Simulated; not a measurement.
# Sr_i (6-fold void) in SrAl2S4 (Cccm), charge −1, part 2 of 2

Wanted: the geometry of Sr_i (6-fold void) at charge −1 in SrAl2S4 (Cccm), and the states that it brings. We take a cell of 56 host atoms with 1 Sr put in.

Plane-wave PAW DFT, PBEsol; relaxation and single points of a defect supercell at fixed charge in a uniform background.

So far: The structure; Relaxing the atoms, PBEsol.

### Step 2. Relaxing the atoms, PBEsol (continued)

Level of this step: plane-wave PAW DFT, PBEsol; relaxation of all atoms of a defect supercell at fixed charge in a uniform background.

Relaxation path:

| step | energy less that of the first step (eV) | largest force component (eV/Å) |
| --- | --- | --- |
| 1 | 0.0000 | 2.8651 |
| 2 | -1.2515 | 1.3293 |
| 3 | -1.7247 | 1.0076 |
| 4 | -2.1241 | 0.3805 |
| 5 | -2.2004 | 0.0566 |
| 6 | -2.1957 | 0.0824 |
| 7 | -2.2080 | 0.0144 |

Relaxation step 6 was tried and not accepted.

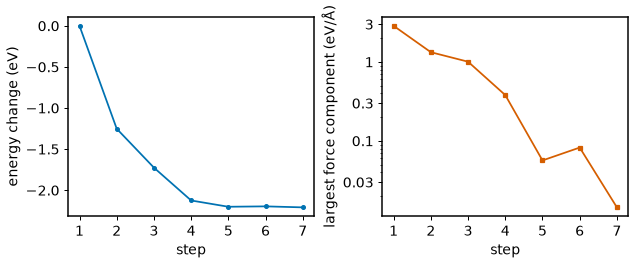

Energy and largest force along the relaxation.

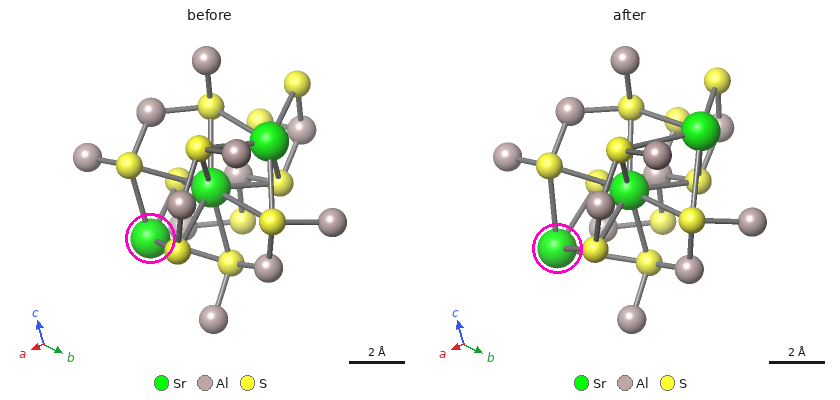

Before and after: the atoms that start within 5 Å of the centre. Sr8, which moves most, is ringed if it is among them.

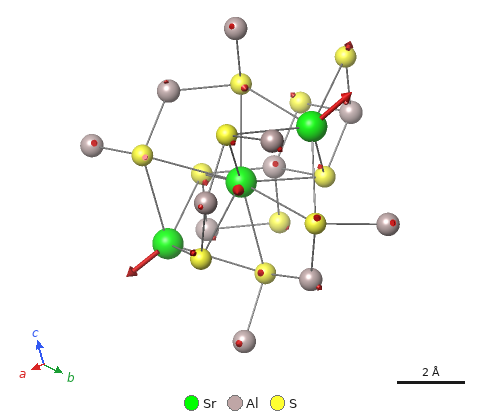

Displacements in the relaxation from the typed sites near the centre, exaggerated, the mean shift taken out; the longest in the cell stands for 0.62 Å.

The atoms that moved most (Å, from the sites as typed, ahead of the random displacement, the mean shift of all atoms taken out):

| atom | dx | dy | dz | length |
| --- | --- | --- | --- | --- |
| Sr8 | -0.620 | 0.018 | 0.012 | 0.621 |
| Sr5 | 0.613 | -0.009 | -0.033 | 0.614 |
| Sr57 | -0.003 | 0.134 | 0.249 | 0.283 |
| S36 | 0.076 | -0.012 | -0.127 | 0.148 |
| S28 | -0.086 | 0.000 | 0.110 | 0.139 |
| S56 | -0.041 | 0.115 | -0.001 | 0.122 |
| S40 | -0.059 | 0.006 | -0.106 | 0.121 |
| S37 | 0.034 | 0.020 | 0.101 | 0.109 |

The largest force component ends at 0.0144 eV/Å, within the tolerance of 0.02 eV/Å. The energy fell by 2.21 eV, counted from the randomly displaced start.

Neighbours of Sr57 at the end:

| atom | distance (Å) |
| --- | --- |
| S54 | 3.051 |
| S53 | 3.074 |
| S49 | 3.086 |
| S51 | 3.092 |
| S25 | 3.104 |
| S33 | 3.112 |
| S37 | 3.124 |
| S32 | 3.125 |

### Step 3. Single point

The relaxed structure is kept and the sampling changed to a 2×2×2 shifted mesh. This run also reports how far each state near the gap is spread, and the spin density at the nuclei.

The sampling is now a 2×2×2 shifted mesh.

File qm1_M1.point/input.yaml:

```yaml
crystal:
  checkpoint: "../qm1_M1.relax.run"
  host: checkpoint
total_charge: -1
basis:
  ecutwfc: 420
  xc_grid: 2
hamiltonian:
  xc: pbesol
kpoints:
  mp_grid: { grid: [2, 2, 2], shift: [0.5, 0.5, 0.5] }
magnetization:
  spin_polarized: true
  initial_magnetization: 1
  spin_locking: { lock_magnetization: hard }
scf:
  occupations: { method: fermi_dirac, width: 0.01 }
  max_iter: 100
output:
  forces: true
  eigenvalues: true
  charged_corrections:
    epsilon: [5.15, 4.65, 4.64]
    static_epsilon: [9.32, 8.46, 7.92]
    defect_position: [0.356364, 0.370336, 0.129664]
  eigenstates: { localisation: true }
  populations: true
  efg: {}
checkpoint:
  read: "../qm1_M1.relax.run"
  write: "../qm1_M1.point.run"
  compress: false
  write_wavefunctions: false
  write_every: 100000
```

Command:

```bash
dft run input.yaml --threads 4 --pin off --max-ram 7536MiB --backend cpu --events-out ev --progress --plain --runs-dir out
```

Numbers of over 12 decimals in the logs are rounded to 6 here.

The log of the run:

```text
[...]
crystal.checkpoint: the structure is that of <dir>, a `relax` run, at its step 7: its result, under pbesol at a charge of -1 e; 57 atoms read, 0 with a starting moment; crystal.structure_sha256 for this input is
Sr: output.efg is read without spin–orbit coupling, which moves field gradients at and beside such atoms by some per cent and up to a factor of two; PAW files take it under magnetization.noncollinear and magnetization.spin_orbit
[...]
Crystal: 57 atoms, lattice volume = 1277.713 Å³
Basis set: ecut = 420 eV, 24919 PW (Γ), exchange–correlation on 200×162×160 points (8 copies of the dense FFT grid, shifted against one another)
Bands: 223, of which v1, the nominal top of the filled ones, is band 166 counted from 1 (165 counted from 0)
Symmetry: 1 space group operations
[...]
k-points: 4 of 8 (time reversal used)
[...]
Stability of the state it starts from, as read at its close in the collinear treatment: not read negative (Ritz values of 1 − χ₀K, real part plus size of imaginary part, from 0.80 to 1.0, by its mixing steps under no symmetry); [...]
Starting moments: Σ|m| = 1 μB on 57 of 57 sites; this step starts from the density that it was given
[...]
iter 1 solved again at ethr=1.10e-5 eV; its pass at ethr=3.10e-3 eV (dr2=3.65e-2 eV) is discarded
SCF iter   1: F=—  HF=-68212.205601 eV  |F-HF|=—  |Δ(HF+E_count)|=         —  Δρ=6.91e-4 (↑6.91e-4 ↓3.49e-4)  dr2=5.60e-2  dr2_m=1.02e-3  M=1.000 μB ∫|m|=1.050 μB  β_m=0.30  ethr=1.10e-5  ⟨swp⟩=8.8  Hψ=14629  notcnv=0
eigensolver tolerance schedule calibrated: the retry pair's looser diagonalisation under-reported the residual by θ = 0.35 (0.14/decade); [...]
[...]
SCF iter   2: F=—  HF=-68212.202310 eV  |F-HF|=—  |Δ(HF+E_count)|=   3.29e-3  Δρ=4.94e-4 (↑4.94e-4 ↓2.23e-4)  dr2=1.85e-2  dr2_m=5.64e-4  M=1.000 μB ∫|m|=1.046 μB  β_m=0.51  ethr=8.37e-6  ⟨swp⟩=4.2  Hψ=2758  notcnv=0
[...]
SCF iter  12: F=-68212.204962 eV  HF=-68212.204962 eV  |F-HF|=9.75e-10  |Δ(HF+E_count)|=   7.54e-7  Δρ=2.29e-7 (↑2.29e-7 ↓2.20e-7)  dr2=5.05e-9  dr2_m=2.64e-10  M=1.000 μB ∫|m|=1.036 μB  ethr=1.67e-12  ⟨swp⟩=9.1  Hψ=8479  notcnv=0
SCF 1 converged in 12 iterations: F = -68212.204962 eV  dr2 = 5.05e-9
[...]
SCF converged after 12 iterations
[...]
Magnetization: 1.0000 μB (166.0000 up, 165.0000 down)
Absolute magnetization: 1.0364 μB (∫|ρ↑−ρ↓|, with the PAW one-centre terms)
[...]
Per-site moments (μB) at R_I (Å): [(0.018206, 1.254998), (0.00912016, 1.268128), (0.00770954, 1.263037), [... 54 left out ...]
Free energy (F): -68212.204962 eV
[...]
Internal energy: -68212.203830 eV  (E = F + TS)
E sigma→0 (E₀):  -68212.204396 eV
Entropy (-TS):   -0.001133 eV (-0.020 meV/atom)
Fermi energy:    8.672004 (↑ 8.718938, ↓ 8.601125) eV
[...]
--- Forces (eV/Å), atoms counted from 1 ---
  atom   1  Sr    -0.02051152     0.00471978    -0.00748004
  atom   2  Sr    -0.01002700    -0.01443252     0.01693609
  [... 18 atoms left out ...]
  atom  21  Al     0.00640072     0.07168023     0.10050596
  [... 3 atoms left out ...]
  atom  25  S      0.03361236     0.01678441     0.05163859
  [... 6 atoms left out ...]
  atom  32  S      0.00476666    -0.03299002     0.01756538
  atom  33  S      0.00699928     0.01763933    -0.00531054
  [... 3 atoms left out ...]
  atom  37  S     -0.05592233    -0.04196713    -0.04338069
  [... 11 atoms left out ...]
  atom  49  S     -0.03203917     0.00286744    -0.01099994
  [... 1 atom left out ...]
  atom  51  S      0.05310509     0.00244302     0.02499972
  [... 1 atom left out ...]
  atom  53  S      0.00537346     0.00600129    -0.06193034
  atom  54  S     -0.04375630    -0.06502388    -0.02715358
  [... 2 atoms left out ...]
  atom  57  Sr     0.00712518     0.02151650    -0.02556093
  max |Σ_I F_I| component: 1.17e-5 eV/Å
--- PAW observables at the nuclei: V_zz in 10²¹ V/m², potentials from the cell's mean, atoms counted from 1 ---
  [... 40 lines on atoms farther from the defect left out ...]
  atom  21  Al V_zz =    -1.057291   η = 0.3434   by run symmetry: allowed
            electrostatic potential = -1226.908313 V   contact ρ = 10041.615507 e/Å³   contact ρ_s (e/Å³): all electrons +0.231630, valence +0.235042
  [... 6 lines on atoms farther from the defect left out ...]
  atom  25  S  V_zz =    -4.614788   η = 0.6682   by run symmetry: allowed
[...]
atom  32  S  V_zz =    -4.588158   η = 0.7455   by run symmetry: allowed
[...]
atom  33  S  V_zz =    -4.572305   η = 0.7274   by run symmetry: allowed
[...]
atom  37  S  V_zz =    -4.599663   η = 0.7790   by run symmetry: allowed
[...]
atom  49  S  V_zz =    -4.694886   η = 0.6438   by run symmetry: allowed
[...]
atom  51  S  V_zz =    -4.604546   η = 0.6710   by run symmetry: allowed
[...]
atom  53  S  V_zz =    -4.600061   η = 0.7131   by run symmetry: allowed
[...]
atom  54  S  V_zz =    -4.735568   η = 0.6870   by run symmetry: allowed
[...]
atom  57  Sr V_zz =    -1.447168   η = 0.9160   by run symmetry: allowed
[...]
F Makov-Payne    = n/a  (the rows are of the electrons' constant alone; dft place-levels tells what screens the charge)
[...]
--- Band table (eV; the first three rows and the last of 8) ---
[...]
[... further k-points left out ...]
--- Löwdin populations: 57 sites ---
  site symbol       q [e]    m [muB]
     0     Sr      8.3547     0.0308
     1     Sr      8.3308     0.0035
  [... 18 atoms left out ...]
    20     Al      2.5388     0.0230
  [... 3 atoms left out ...]
    24      S      6.5852     0.0024
  [... 6 atoms left out ...]
    31      S      6.5880     0.0021
    32      S      6.5835     0.0021
  [... 3 atoms left out ...]
    36      S      6.5877     0.0024
  [... 11 atoms left out ...]
    48      S      6.5888     0.0032
  [... 1 atom left out ...]
    50      S      6.5856     0.0032
  [... 1 atom left out ...]
    52      S      6.5875     0.0033
    53      S      6.5907     0.0036
  [... 2 atoms left out ...]
    56     Sr      8.4057     0.0003
  spilling = 0.016007 (of n_electrons = 331.000000)
```

Wall time 2 min (4 threads of Intel Xeon 6975P-C (Granite Rapids), shared host); peak memory 5.6 GiB.

Under PBEsol at a 2×2×2 shifted mesh the largest force component on this structure is 0.10 eV/Å, so it isn't at rest in these settings.

States next to the filling edge at the first k-point, on the run's own zero (eigenstates.tsv). The participation number counts the atoms that a state is spread over, of 57; bands count from 0.

| spin | band | energy (eV) | occupation | participation | largest share on | share |
| --- | --- | --- | --- | --- | --- | --- |
| down | 159 | 4.449 | 1.00 | 36.1 | S48 | 0.04 |
| down | 160 | 4.507 | 1.00 | 36.4 | S39 | 0.04 |
| down | 161 | 4.534 | 1.00 | 34.6 | S41 | 0.05 |
| down | 162 | 4.559 | 1.00 | 35.8 | S49 | 0.05 |
| down | 163 | 4.576 | 1.00 | 36.3 | S26 | 0.04 |
| down | 164 | 8.355 | 1.00 | 16.1 | Sr8 | 0.14 |
| down | 165 | 8.667 | 0.00 | 41.5 | Sr1 | 0.06 |
| down | 166 | 8.795 | 0.00 | 47.0 | Al17 | 0.04 |
| down | 167 | 8.822 | 0.00 | 46.9 | Sr2 | 0.06 |
| down | 168 | 8.839 | 0.00 | 48.5 | Sr3 | 0.04 |
| down | 169 | 8.910 | 0.00 | 49.0 | Sr2 | 0.05 |
| up | 160 | 4.502 | 1.00 | 36.4 | S39 | 0.04 |
| up | 161 | 4.527 | 1.00 | 34.9 | S41 | 0.04 |
| up | 162 | 4.552 | 1.00 | 36.3 | S49 | 0.05 |
| up | 163 | 4.569 | 1.00 | 36.4 | S26 | 0.04 |
| up | 164 | 8.324 | 1.00 | 16.2 | Sr8 | 0.14 |
| up | 165 | 8.570 | 1.00 | 38.7 | Sr4 | 0.07 |
| up | 166 | 8.759 | 0.02 | 47.7 | Al17 | 0.04 |
| up | 167 | 8.786 | 0.00 | 46.4 | Sr2 | 0.06 |
| up | 168 | 8.798 | 0.00 | 47.4 | Sr3 | 0.04 |
| up | 169 | 8.869 | 0.00 | 50.0 | Sr2 | 0.04 |
| up | 170 | 8.959 | 0.00 | 43.4 | Sr57 | 0.05 |

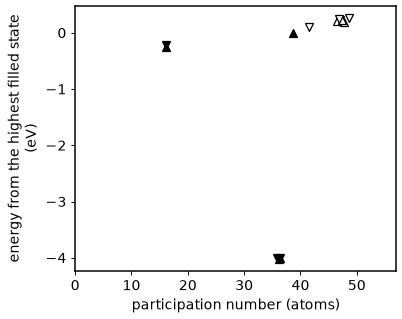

States next to the filling edge at the first k-point: energy against spread. Filled marks are occupied, open marks empty; triangles up and down are the spins.

Valence electrons by atom (Löwdin), nearest atoms first, with the excess over far atoms of the same element, which can also hold differences between inequivalent host sites (the log counts sites from 0):

| atom | distance from the centre (Å) | electrons | excess |
| --- | --- | --- | --- |
| Sr57 | 0.29 | 8.406 | 0.061 |
| S33 | 2.87 | 6.584 | 0.018 |
| S49 | 2.91 | 6.589 | 0.023 |
| S37 | 2.97 | 6.588 | 0.022 |
| S54 | 3.03 | 6.591 | 0.025 |
| S51 | 3.14 | 6.586 | 0.020 |
| S53 | 3.27 | 6.587 | 0.022 |
| S25 | 3.28 | 6.585 | 0.020 |

The atoms' spheres hold 0.27 of the 1 μB, none over 0.03 μB.

Contact couplings A = (2/3) μ0 ge μB gN μN ρs / (2S h), for each element's most abundant magnetic isotope:

| atom | isotope | distance from the centre (Å) | contact spin density (e/Å³) | A (MHz) |
| --- | --- | --- | --- | --- |
| Al19 | 27Al | 4.59 | 0.442 | 76.3 |
| Al23 | 27Al | 4.74 | 0.417 | 72.0 |
| Al12 | 27Al | 4.85 | 0.377 | 65.1 |
| Al13 | 27Al | 4.99 | 0.374 | 64.6 |
| Al22 | 27Al | 4.77 | 0.325 | 56.1 |
| Al14 | 27Al | 3.76 | 0.309 | 53.3 |
| Al18 | 27Al | 4.58 | 0.283 | 48.8 |
| Al16 | 27Al | 5.04 | 0.253 | 43.6 |
| Al9 | 27Al | 4.86 | 0.241 | 41.6 |
| Al21 | 27Al | 3.38 | 0.232 | 40.0 |

From the caveats of place-levels on the PBEsol run of this state at a 2×2×2 shifted mesh, each cut to its opening words:

- charge −1 (1 μB): it parts from the run at its places by a charge that spreads by about 4.3 Å along one vector (1.6 Å or more is wide), by its potential at epsilon [5.15, 4.65, [...]
- charge −1 (1 μB): a band-filling correction moves a carrier to the host's band edge, which changes its energy by -0.232 eV
- charge −1 (1 μB): the host's ions (past the first shell or, of a walk that freed a part, those that it held) aren't shown at rest: they stand up to 0.147 Å off their sites, 3.44 [...]
- charge −1 (1 μB): its displacements don't fall off away from the defect: farther atoms stand 0.074 Å off the host's places
- charge −1 (1 μB): its moments are held at its close (magnetization.spin_locking), by a field of 0.029 eV a Bohr magneton, and its energy and levels are of the state that this [...]

### Step 4. Results

* charge: −1
* total moment: 1.00 μB, locked in the input
* energy gained in the first finished relaxation of this state as set up: 2.21 eV, from the start as set up
* largest displacement from the places given at the start: 0.62 Å
* neighbours of Sr57: S 3.05, S 3.07, S 3.09, S 3.09, S 3.10, S 3.11, S 3.12, S 3.12 Å
* states at the filling edge: highest filled above lowest empty

At charge −1 the cell relaxes by 2.21 eV from its start (a figure that depends in part on that start) in its first finished relaxation; after the last one (PBEsol) atoms stand up to 0.62 Å from the places given at the start. place-levels (PBEsol) holds charge −1 at 1 μB, and puts (0/−1) at 3.83 eV (with band filling) above the valence top, with a gap of 3.80 eV. The energy fell by 2.208 eV from the randomly displaced start; against the sites as typed, Sr8 ends farthest off, by 0.62 Å, once the mean shift is taken out. Against a neutral run at the same places, place-levels reads the difference in charge as wide (4.29 Å where it is widest against the cell, wide from 1.60 Å); the carrier so read can be that of either run. Under PBEsol at a 2×2×2 shifted mesh, the highest filled level lies above the lowest empty one, over k-points or spin channels, under a smearing of 0.01 eV. Under PBEsol at a 2×2×2 shifted mesh, the place-levels run that reads this state adds a band-filling term of -0.23 eV, which it does where it finds carriers beyond a band edge of the host. Under PBEsol the spin or a carrier reads as spread out; as far as it is, those hyperfine couplings shrink as the cell grows and aren't those of a centre alone. Keep in mind: PBEsol makes the gap too small and tends to spread out bound carriers; force components of up to 0.10 eV/Å remain in a run at the final settings.

[Logs are printed without paths, hosts, clocks, repeated set-up lines and the standing remarks that a program may print on its own settings, such as how far it seeks lower states.]

[Hosts, paths, dates, database ids (printed as entryN), source tags and the programs' standing remarks are cut or masked in the printed files.]

[A defect's name tells the site on which it was built; relaxed atoms can leave that site.]

[For some hosts the program warned that the k-mesh of the response run may be too coarse for force constants and the static dielectric constant; such warnings are not shown here.]
